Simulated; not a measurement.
**Magnetic state of CoO from several starts**

Does CoO prefer parallel or opposed moments?

Program: an electronic-structure code. Level of theory: PBE with U = 3.5 eV on Co d; plane-wave spin-polarised DFT, collinear, default PAW files, self-consistent single point. Results are calculated unless marked as measured.

### Step 1. Starting point

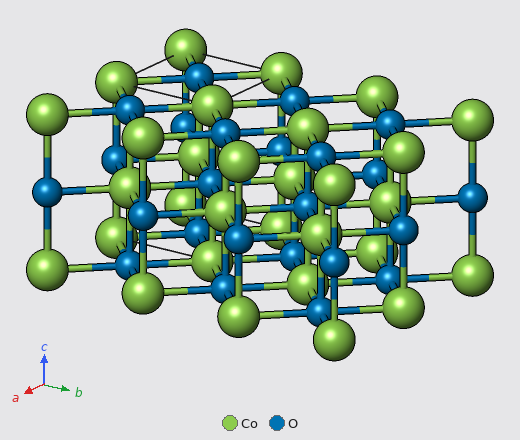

Start, viewed from a free direction; cobalt green, oxygen blue. 2×3×1 cells are drawn. This picture shows the conventional cell, with its axes. Some periodic images of atoms are drawn too.

### Step 2. Start 1: ferro +

The first start has every moment pointing the same way.

Input file input.yaml:

```yaml
crystal:
  lattice:
    - [-1.508, 1.508, 2.1072475377]
    - [1.508, -1.508, 2.1072475377]
    - [1.508, 1.508, -2.1072475377]
  atoms:
    - { symbol: Co, position: [0.0, 0.0, 0.0], spin: 3.0 }
    - { symbol: O, position: [0.5, 0.5, 0.0] }
magnetization:
  spin_polarized: true
kpoints:
  mp_grid: { grid: [14, 14, 14] }
hamiltonian:
  xc: pbe
  hubbard: { sites: [{ species: Co, l: d, u_eff: 3.5 }] }
scf:
  occupations: { method: fermi_dirac, width: 0.02 }
checkpoint:
  write: ground.run
  compress: false
  write_wavefunctions: false
  write_every: 100000
output:
  write_density: true
  write_potential: true
  elf: true
  volumetric_format: npy
```

Launch:

```
> dft run input.yaml --threads 2 --pin off --max-ram 5120MiB --backend cpu --events-out ev --progress --plain --runs-dir out
```

Numbers of over 12 decimals in the logs are rounded to 6 here.

Output:

```text
Co: projections on atomic orbitals take those of the free atom [Ne] 3s2 3p6 3d7 4s2, of charge +0.00 (hamiltonian.pseudopotentials.projection_atoms); the dataset's partial waves leave at most 1.4e-6 of an orbital's norm unspanned inside its sphere
O: projections on atomic orbitals take those of the free atom [He] 2s2 2p4, of charge +0.00 (hamiltonian.pseudopotentials.projection_atoms); the dataset's partial waves leave at most 1.9e-8 of an orbital's norm unspanned inside its sphere
Engine: dft, aarch64-unknown-linux-gnu
Pseudopotentials: kind: paw
Pseudopotential: Co, paw, valence charge 17, recommended cutoff 420 eV (normal), Co.paw
Pseudopotential: O, paw, valence charge 6, recommended cutoff 420 eV (normal), O.paw
Functional definition: PBE
  parameter kappa = 0.804
  parameter beta = 0.066725
  exchange = pbe_x(kappa = kappa, mu = beta*pi^2/3)
  correlation = pbe_c(beta = beta)
Crystal: 2 atoms, lattice volume = 19.168 Å³
Basis set: ecut = 420 eV, 339 PW (Γ)
Bands: 17, of which v1, the nominal top of the filled ones, is band 12 counted from 1 (11 counted from 0)
Symmetry: 16 space group operations
Space group: I4/mmm (ITA 139), of the structure as read, at distance tolerance 2.7e-5 Å
Magnetic group: BNS 139.531 (UNI 1191), of the structure as read, at distance tolerance 2.7e-5 Å
k-points: 244 of 2744
Non-local potential: Co, projectors of the file, l = 0: 3, l = 1: 2, l = 2: 3, l = 3: 1
Non-local potential: O, projectors of the file, l = 0: 2, l = 1: 2, l = 2: 1
PAW form: soft (Blöchl's): semilocal exchange-correlation on the pseudo side does not see the compensation charge
PAW one-centre angular grid: Co, 590 points (default); XC on 64 Gauss nodes
PAW one-centre angular grid: O, 110 points (default); XC on 64 Gauss nodes
Initial density: superposition of atomic densities (chi_scale 0.1, normalization cell, long waves kept (reshape's long-wave potential 0.00 eV rms))
Starting moments: Σ|m| = 3 μB on 1 of 2 sites
Initial wavefunctions: pseudopotential atomic-orbital guess
Functional: x = pbe(κ = 0.804, μ = 0.219515), c = pbe(β = 0.066725)
SCF iter   1: F=—  HF=-5691.613092 eV  |F-HF|=—  |Δ(HF+E_count)|=         —  Δρ=3.37e-1 (↑9.69e-2 ↓3.37e-1)  dr2=2.61e1  dr2_m=3.37e0  M=1.663 μB ∫|m|=1.663 μB  β_m=0.30  ethr=3.10e-3  ⟨swp⟩=5.0  Hψ=36896  notcnv=0
preconditioner: auto → none  [metal: Δε(μ)=0.002 eV  Ē_g=14.734 eV  σ=0.020 eV  W_gap=0.03  n_scr=8 (ndim 8)  ℏωp=32.8 eV  f_vac=0.000  D(μ)=4.51/eV (n_scr^D=88)  sad-step TF]
SCF iter   2: F=—  HF=-5690.032557 eV  |F-HF|=—  |Δ(HF+E_count)|=    1.58e0  Δρ=1.06e-1 (↑5.94e-2 ↓1.06e-1)  dr2=1.40e0  dr2_m=5.95e-1  M=3.000 μB ∫|m|=3.001 μB  β_m=1.00  ethr=3.10e-3  ⟨swp⟩=3.0  Hψ=22244  notcnv=0  defer=341
SCF iter   3: F=—  HF=-5689.949898 eV  |F-HF|=—  |Δ(HF+E_count)|=   8.27e-2  Δρ=3.52e-2 (↑3.52e-2 ↓3.26e-2)  dr2=3.14e-1  dr2_m=7.50e-3  M=3.000 μB ∫|m|=3.008 μB  β_m=1.00  ethr=3.10e-3  ⟨swp⟩=2.9  Hψ=19257  notcnv=0  defer=275
SCF iter   4: F=—  HF=-5690.199813 eV  |F-HF|=—  |Δ(HF+E_count)|=   2.50e-1  Δρ=1.99e-2 (↑1.01e-2 ↓1.99e-2)  dr2=3.55e-2  dr2_m=1.31e-2  M=2.986 μB ∫|m|=2.997 μB  β_m=0.30  ethr=1.37e-3  ⟨swp⟩=2.2  Hψ=15859  notcnv=0  defer=286
Mixer restart at iter 4: flushing history
spin-set hold released at iteration 4 (site moments contracting): the magnetisation degrees of freedom join the quasi-Newton model from the next iteration; the mixer history was flushed
SCF iter   5: F=—  HF=-5690.377576 eV  |F-HF|=—  |Δ(HF+E_count)|=   1.78e-1  Δρ=3.11e-2 (↑8.85e-3 ↓3.11e-2)  dr2=6.09e-2  dr2_m=3.66e-2  M=3.000 μB ∫|m|=3.013 μB  β_m=0.65  ethr=1.54e-4  ⟨swp⟩=2.3  Hψ=14223  notcnv=0  defer=304
SCF iter   6: F=—  HF=-5690.638289 eV  |F-HF|=—  |Δ(HF+E_count)|=   2.61e-1  Δρ=1.48e-2 (↑6.00e-3 ↓1.48e-2)  dr2=2.13e-2  dr2_m=8.83e-3  M=2.999 μB ∫|m|=3.012 μB  β_m=0.82  ethr=1.54e-4  ⟨swp⟩=2.8  Hψ=16896  notcnv=0  defer=307
SCF iter   7: F=—  HF=-5690.720484 eV  |F-HF|=—  |Δ(HF+E_count)|=   8.22e-2  Δρ=2.43e-2 (↑1.29e-2 ↓2.43e-2)  dr2=1.73e-1  dr2_m=7.77e-3  M=3.000 μB ∫|m|=3.019 μB  β_m=0.59  ethr=9.27e-5  ⟨swp⟩=3.0  Hψ=21275  notcnv=0  defer=307  recentre
SCF iter   8: F=—  HF=-5690.692379 eV  |F-HF|=—  |Δ(HF+E_count)|=   2.81e-2  Δρ=2.69e-3 (↑8.34e-4 ↓2.69e-3)  dr2=6.59e-4  dr2_m=4.49e-4  M=3.000 μB ∫|m|=3.015 μB  β_m=0.79  ethr=9.27e-5  ⟨swp⟩=3.0  Hψ=18826  notcnv=0  defer=307
SCF iter   9: F=—  HF=-5690.692496 eV  |F-HF|=—  |Δ(HF+E_count)|=   1.17e-4  Δρ=7.35e-4 (↑7.35e-4 ↓5.19e-4)  dr2=1.78e-4  dr2_m=1.20e-5  M=3.000 μB ∫|m|=3.015 μB  β_m=0.67  ethr=2.86e-6  ⟨swp⟩=2.6  Hψ=16110  notcnv=0  defer=307
[...]
SCF 1 converged in 13 iterations: F = -5690.692439 eV  dr2 = 4.53e-9
  greatest PAW one-centre occupation: 1.004 electrons in one spin orbital (limit 2), on the Co atom at site 0 (counted from 0), in its partial waves of l = 1
Symmetry: 4 space group operations
k-points: 744 of 2744
Initial density: read from a saved state, or passed on in memory by an earlier SCF of this step, an earlier step, the calling program or the single point that the run made first
Starting moments: Σ|m| = 3 μB on 1 of 2 sites; this step starts from the density that it was given
[...]
preconditioner: auto → none  [insulator: Δε(μ)=1.002 eV  Ē_g=14.867 eV  σ=0.020 eV  W_gap=1.00  n_scr=8 (ndim 8)  ℏωp=32.8 eV  f_vac=0.000  D(μ)=0.00/eV (n_scr^D=0)  ε∞_Penn≈5.9]
[...]
SCF 2 converged in 6 iterations: F = -5691.353298 eV  dr2 = 2.87e-9
[...]
preconditioner: auto → none  [insulator: Δε(μ)=1.290 eV  Ē_g=14.918 eV  σ=0.020 eV  W_gap=1.00  n_scr=8 (ndim 8)  ℏωp=32.8 eV  f_vac=0.000  D(μ)=0.00/eV (n_scr^D=0)  ε∞_Penn≈5.8]
SCF iter   2: F=-5691.353298 eV  HF=-5691.353298 eV  |F-HF|=8.10e-10  |Δ(HF+E_count)|=   1.68e-9  Δρ=4.14e-6 (↑2.37e-6 ↓4.14e-6)  dr2=8.03e-10  dr2_m=1.45e-9  M=3.000 μB ∫|m|=3.007 μB  ethr=1.28e-11  ⟨swp⟩=4.0  Hψ=73112  notcnv=0
SCF 3 converged in 2 iterations: F = -5691.353298 eV  dr2 = 8.03e-10
Initial wavefunctions: those read from a saved state, or passed on in memory by an earlier step or the calling program
iter 1 solved again at ethr=3.49e-12 eV; its pass at ethr=4.35e-6 eV (dr2=8.02e-10 eV) is discarded
SCF iter   1: F=—  HF=-5691.353298 eV  |F-HF|=—  |Δ(HF+E_count)|=         —  Δρ=4.14e-6 (↑2.38e-6 ↓4.14e-6)  dr2=8.02e-10  dr2_m=1.45e-9  M=3.000 μB ∫|m|=3.007 μB  ethr=3.49e-12  ⟨swp⟩=1.0  Hψ=152508  notcnv=0
SCF iter   2: F=—  HF=-5691.353298 eV  |F-HF|=—  |Δ(HF+E_count)|=   4.02e-7  Δρ=4.36e-5 (↑1.85e-5 ↓4.36e-5)  dr2=4.11e-7  dr2_m=5.11e-8  M=3.000 μB ∫|m|=3.007 μB  ethr=4.35e-6  ⟨swp⟩=1.0  Hψ=111263  notcnv=0
SCF iter   3: F=-5691.353298 eV  HF=-5691.353298 eV  |F-HF|=2.66e-8  |Δ(HF+E_count)|=   4.11e-7  Δρ=8.70e-6 (↑5.47e-6 ↓8.70e-6)  dr2=2.85e-8  dr2_m=6.43e-10  M=3.000 μB ∫|m|=3.007 μB  ethr=4.35e-10  ⟨swp⟩=1.0  Hψ=56552  notcnv=0
an SCF along what the orbitals of the run's state read of its open shells (or to have them read: on a GPU, or by another smearing), with 12 of the crystal's symmetry operations given up (744 k-points in place of 244), reached no lower state that the run goes on to. This is no proof of a minimum
Symmetry: 2 space group operations
k-points: 1376 of 2744
iter 1 solved again at ethr=3.49e-12 eV; its pass at ethr=4.35e-6 eV (dr2=8.04e-10 eV) is discarded
SCF iter   1: F=—  HF=-5691.353298 eV  |F-HF|=—  |Δ(HF+E_count)|=         —  Δρ=4.14e-6 (↑2.38e-6 ↓4.14e-6)  dr2=8.03e-10  dr2_m=1.45e-9  M=3.000 μB ∫|m|=3.007 μB  ethr=3.49e-12  ⟨swp⟩=1.0  Hψ=282185  notcnv=0
SCF iter   2: F=—  HF=-5691.353298 eV  |F-HF|=—  |Δ(HF+E_count)|=   6.49e-7  Δρ=4.67e-5 (↑3.26e-5 ↓4.67e-5)  dr2=4.75e-7  dr2_m=4.73e-8  M=3.000 μB ∫|m|=3.007 μB  ethr=4.35e-6  ⟨swp⟩=1.0  Hψ=205910  notcnv=0
SCF iter   3: F=—  HF=-5691.353298 eV  |F-HF|=—  |Δ(HF+E_count)|=   6.50e-7  Δρ=1.13e-5 (↑9.72e-6 ↓1.13e-5)  dr2=5.11e-8  dr2_m=8.89e-10  M=3.000 μB ∫|m|=3.007 μB  ethr=4.35e-10  ⟨swp⟩=1.2  Hψ=111333  notcnv=0
SCF iter   4: F=-5691.353298 eV  HF=-5691.353298 eV  |F-HF|=4.03e-10  |Δ(HF+E_count)|=   1.97e-9  Δρ=1.34e-6 (↑9.64e-7 ↓1.34e-6)  dr2=5.65e-10  dr2_m=2.69e-11  M=3.000 μB ∫|m|=3.007 μB  ethr=2.83e-10  ⟨swp⟩=1.0  Hψ=104576  notcnv=0
an SCF along what the orbitals of the run's state read of its open shells (or to have them read: on a GPU, or by another smearing), with 14 of the crystal's symmetry operations given up (1376 k-points in place of 244), reached no lower state that the run goes on to. This is no proof of a minimum
SCF converged after 2 iterations
Stability not told: the SCF's own minimisation came to no verdict on its close; the lowest value that the minimisation read is 4.9e-2 (residual 1.5e-4): no lower mode is shown, and none is ruled out
Magnetization: 3.0000 μB (13.0000 up, 10.0000 down)
Absolute magnetization: 3.0056 μB (∫|ρ↑−ρ↓|, with the PAW one-centre terms)
Spin contamination: 0.0032 ħ² per cell (⟨S²⟩ above its minimum at these occupations)
Per-site moments (μB) at R_I (Å): [(2.593464, 0.869240), (0.228279, 0.869240)]
Free energy (F): -5691.353298 eV
Harris-Foulkes:  -5691.353298 eV  (|F-HF|=8.10e-10)
Internal energy: -5691.353298 eV  (E = F + TS)
E sigma→0 (E₀):  -5691.353298 eV
Fermi energy:    14.336843 eV
--- Per-component energies (eV) ---
  E_band       = -314.281365
  E_kinetic    = 617.723737
  E_local      = -3420.315360  (includes V_loc(G=0)·N_el)
  E_nonlocal   = 514.859444
  E_hartree    = 1404.027368
  E_xc         = -228.957776
  E_vxc        = -294.221530  (∫ρ·V_xc dr)
  E_hubbard    = 0.540168  (on-site DFT+U / exact-exchange correction)
  E_vhub       = -11.659851  (the Hubbard potential's part of the band-sum identity)
  E_paw        = -1677.241949  (= ΣΔE_a)
  E_vpaw       = -528.724882  (= ΣTr[D̂ρ^β])
  E_aug_tail   = 0.002498  (compensation charges beyond the density's cutoff)
  E_ewald      = -2901.991429
  E_smearing   = -0.000000  (= −TS)
  E_closure    = -0.000000  (closes the sum)
  Σ components = -5691.353298   (vs F -5691.353298, Δ=0.00e0)
--- Band table (eV; the first three rows and the last of 1488) ---
  k-point 0 ↑: bands = [... 8 lower, 9.3902, 9.4185, 11.1992, 11.2608, 11.2877, 15.0666, 30.7241, 31.8125, ... 1 higher]
  k-point 1 ↑: bands = [... 8 lower, 9.3401, 9.3686, 11.2265, 11.2900, 11.3321, 15.6086, 29.5683, 31.3562, ... 1 higher]
  k-point 2 ↑: bands = [... 8 lower, 9.2263, 9.2717, 11.2606, 11.3164, 11.4419, 16.8690, 28.2704, 30.2780, ... 1 higher]
  k-point 743 ↓: bands = [... 8 lower, 10.3490, 12.0601, 15.6472, 16.0206, 16.3413, 20.8255, 24.6132, 26.3101, ... 1 higher]
Occupation matrices written to <dir>
```

Wall time 3.8 min (2 threads of Arm Neoverse V1, shared host); peak memory 2.7 GiB.

In the SCF lines HF is the Harris–Foulkes energy and dr2 the Hartree energy of the density residual, in eV; the loop may stop once dr2 is under the threshold and the program's other checks hold. Hψ counts applications of the Hamiltonian.

Site moment by atom:

```csv
atom,site moment (μB)
Co1,2.59
O2,0.23
```

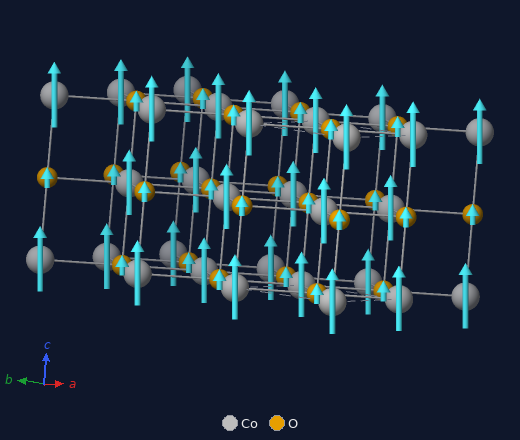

Site moment as arrows, the longest 2.59 μB. Up and down stand for the sign. Arrows give size and sign along the axis of quantisation, drawn up and down the page. Each arrow also spans its atom, so small moments look longer than they are. 2×3×1 conventional cells are drawn. Some periodic images of atoms are drawn too.

The run ends ferromagnetic, with moments up to 2.59 μB.

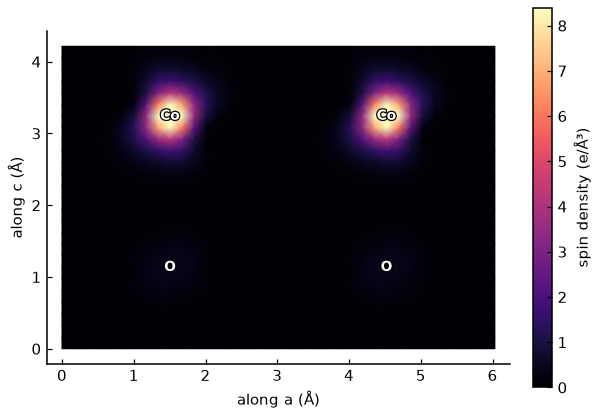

Spin density in the ac plane of the conventional cell at fractional y = 0.000, with atoms of Co and O within 0.2 Å of it. The map starts off the cell's origin, so that atoms lie inside it.

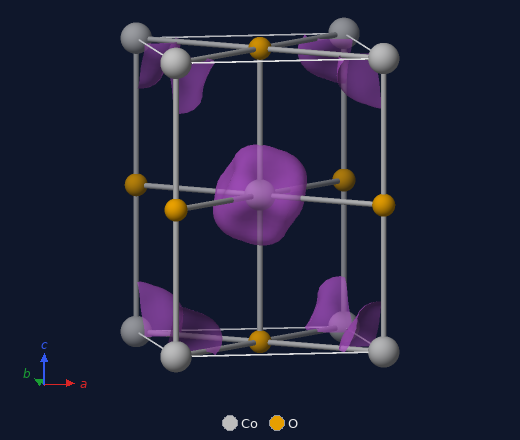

Surface of spin density = 0.52 e/Å³, which holds about 70 % of the integral of its size.

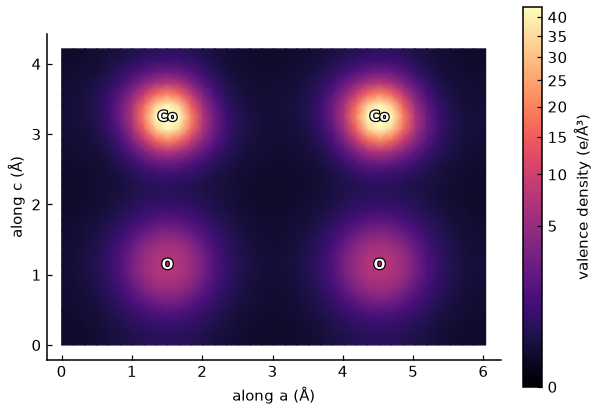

Valence density in the ac plane of the conventional cell at fractional y = 0.000, with atoms of Co and O within 0.2 Å of it. It is the smooth field of the valence electrons, not physical close to the nuclei. The map starts off the cell's origin, so that atoms lie inside it. The colour scale is stretched toward low values.

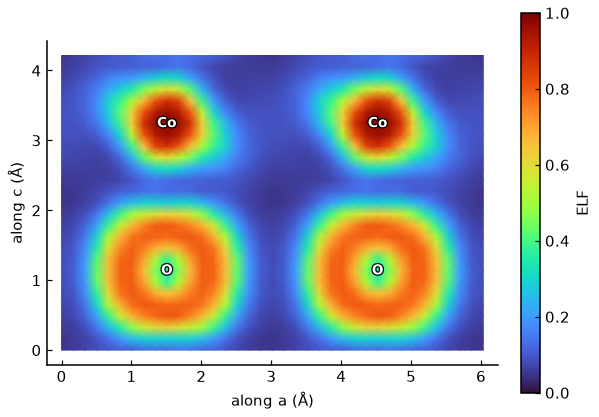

ELF in the ac plane of the conventional cell at fractional y = 0.000, with atoms of Co and O within 0.2 Å of it. It is the smooth field of the valence electrons, not physical close to the nuclei. The map starts off the cell's origin, so that atoms lie inside it.

### Step 3. Order 2, typed as antiferro q=(1/2,1/2,1/2) +−

Wavevectors q are in fractions of the reciprocal vectors of the first cell as typed.

Now an order with opposed moments, at the same cutoff and smearing.

To compare like with like, the orbital state of the lowest run so far is carried over.

This order needs a doubled cell of 4 atoms.

Input file input.yaml:

```yaml
crystal:
  lattice:
    - [-3.016, 3.016, 4.2144950754]
    - [0.0, 0.0, 4.2144950754]
    - [0.0, 3.016, 0.0]
  atoms:
    - { symbol: Co, position: [0.0, 0.0, 0.0], spin: 3.0 }
    - { symbol: Co, position: [0.5, 0.0, 0.0], spin: -3.0 }
    - { symbol: O, position: [0.0, 0.5, 0.0] }
    - { symbol: O, position: [0.5, 0.5, 0.0] }
magnetization:
  spin_polarized: true
kpoints:
  mp_grid: { grid: [7, 14, 14] }
hamiltonian:
  xc: pbe
  hubbard:
    occupation_matrices:
      a0_more:
        matrix:
          - [0.9962, 0.0, 0.0, 0.0, 0.0]
          - [0.0, 0.998, 0.0, 0.0, 0.0]
          - [0.0, 0.0, 0.998, 0.0, 0.0001]
          - [0.0, 0.0, 0.0, 0.998, 0.0]
          - [0.0, 0.0, 0.0001, 0.0, 0.9965]
      a0_less:
        matrix:
          - [0.1673, -0.0931, 0.0, -0.1388, 0.0]
          - [-0.0931, 0.3334, 0.0, 0.4185, 0.0]
          - [0.0, 0.0, 0.9546, 0.0, -0.1684]
          - [-0.1388, 0.4185, 0.0, 0.674, 0.0]
          - [0.0, 0.0, -0.1684, 0.0, 0.1621]
    sites:
      - { site: 0, l: d, u_eff: 3.5, starting_ns: [{ spin: up, occupation_matrix: a0_more }, { spin: down, occupation_matrix: a0_less }] }
      - { site: 1, l: d, u_eff: 3.5, starting_ns: [{ spin: up, occupation_matrix: a0_less }, { spin: down, occupation_matrix: a0_more }] }
scf:
  occupations: { method: fermi_dirac, width: 0.02 }
  lower_state_search: "off"
checkpoint:
  write: ground.run
  compress: false
  write_wavefunctions: false
  write_every: 100000
```

Output:

```text
Warning: crystal.symmetry: narrowed to the stabiliser of the occupation matrices — unitary ops 16 → 4, anti-unitary 16 → 4; lowered by the specified shells (site 0, l: d), (site 1, l: d); largest admitted image defect 8.9e-16, smallest excluded 6.2e-1 — at a splitting's scale: the group the occupation matrices' own texture admits
[...]
Crystal: 4 atoms, lattice volume = 38.336 Å³
Basis set: ecut = 420 eV, 727 PW (Γ)
Bands: 32, of which v1, the nominal top of the filled ones, is band 23 counted from 1 (22 counted from 0)
Symmetry: 4 space group operations
k-points: 400 of 1372
[...]
Starting moments: Σ|m| = 6 μB on 2 of 4 sites
[...]
the translation (0.5, 0, 0) carries every atom to within crystal.symmetry.tolerance of an atom of its element with the starting moment reversed, but both spin channels are solved: the dense FFT box has an odd point count along it
SCF iter   1: F=—  HF=-11384.007294 eV  |F-HF|=—  |Δ(HF+E_count)|=         —  Δρ=1.62e-1 (↑1.62e-1 ↓1.62e-1)  dr2=2.37e1  dr2_m=1.92e0  M=0.000 μB ∫|m|=4.288 μB  β_m=0.30  ethr=3.10e-3  ⟨swp⟩=5.0  Hψ=93821  notcnv=0
[...]
spin=Collinear: Kerker preconditioning applied to the charge; magnetization (m = ρ↑ − ρ↓) channel mixes plain (no charge-response kernel on spin).
SCF iter   2: F=—  HF=-11381.882761 eV  |F-HF|=—  |Δ(HF+E_count)|=    2.12e0  Δρ=6.45e-2 (↑6.45e-2 ↓6.45e-2)  dr2=9.76e-1  dr2_m=7.48e-1  M=0.000 μB ∫|m|=5.659 μB  β_m=1.00  ethr=3.10e-3  ⟨swp⟩=3.0  Hψ=60098  notcnv=0  defer=1994
[...]
SCF iter  14: F=-11382.674385 eV  HF=-11382.674385 eV  |F-HF|=7.92e-9  |Δ(HF+E_count)|=   2.95e-8  Δρ=3.37e-6 (↑3.37e-6 ↓3.29e-6)  dr2=3.26e-9  dr2_m=1.55e-9  M=0.000 μB ∫|m|=5.708 μB  ethr=4.00e-11  ⟨swp⟩=1.0  Hψ=61765  notcnv=0
SCF 1 converged in 14 iterations: F = -11382.674385 eV  dr2 = 3.26e-9
[...]
SCF converged after 14 iterations
an eigenvalue changed by more than its tolerance at an iteration that met the thresholds in force, so the SCF went on 1 time: the last check found none over its tolerance
Magnetization: 0.0000 μB (23.0000 up, 23.0000 down)
Absolute magnetization: 5.7096 μB (∫|ρ↑−ρ↓|, with the PAW one-centre terms)
[...]
Per-site moments (μB) at R_I (Å): [(2.584358, 0.869240), (-2.584361, 0.869240), (-0.074357, 0.869240), (0.074362, 0.869240)]
Free energy (F): -11382.674385 eV
[...]
Internal energy: -11382.674385 eV  (E = F + TS)
E sigma→0 (E₀):  -11382.674385 eV
Fermi energy:    14.555831 eV
[...]
--- Specified on-site occupations, and those of the state reported ---
  electrons in the specified blocks: 14.5562 specified, 14.5517 found
  site 0 (l=d) ↓: largest change of an orbital's occupation 0.0059; electrons 2.2914 specified, 2.2919 found; spectral distance 0.0075
  site 1 (l=d) ↑: largest change of an orbital's occupation 0.0059; electrons 2.2914 specified, 2.2919 found; spectral distance 0.0075
[...]
Occupation matrices written to <dir>
```

Wall time 51 s (2 threads); peak memory 1 GiB; 100 s of CPU time.

Site moment by atom:

| atom | site moment (μB) |
| --- | --- |
| Co1 | 2.58 |
| Co2 | -2.58 |
| O3 | -0.07 |
| O4 | 0.07 |

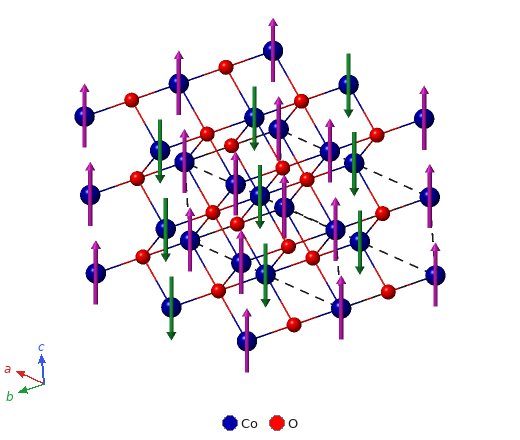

Site moment as arrows, the longest 2.58 μB. Up and down stand for the sign. Arrows give size and sign along the axis of quantisation, drawn up and down the page. The two directions have two colours. 1×2×2 cells are drawn. Some periodic images of atoms are drawn too.

The run ends antiferromagnetic, with moments up to 2.58 μB, 8.05 meV an atom above the first run in free energy.

[end of part 1 of 2]

[Logs and program files are shortened in this print: banners, set-up blocks, solver, clock and traceback lines can be left out without a mark of their own.]

[Logs are printed without paths, hosts, clocks, repeated set-up lines and the standing remarks that a program may print on its own settings, such as how far it seeks lower states.]

[Hosts, paths, dates, database ids (printed as entryN), source tags and the programs' standing remarks are cut or masked in the printed files.]

[Where a cell is said to come from a database of computed structures, the database is the Materials Project.]
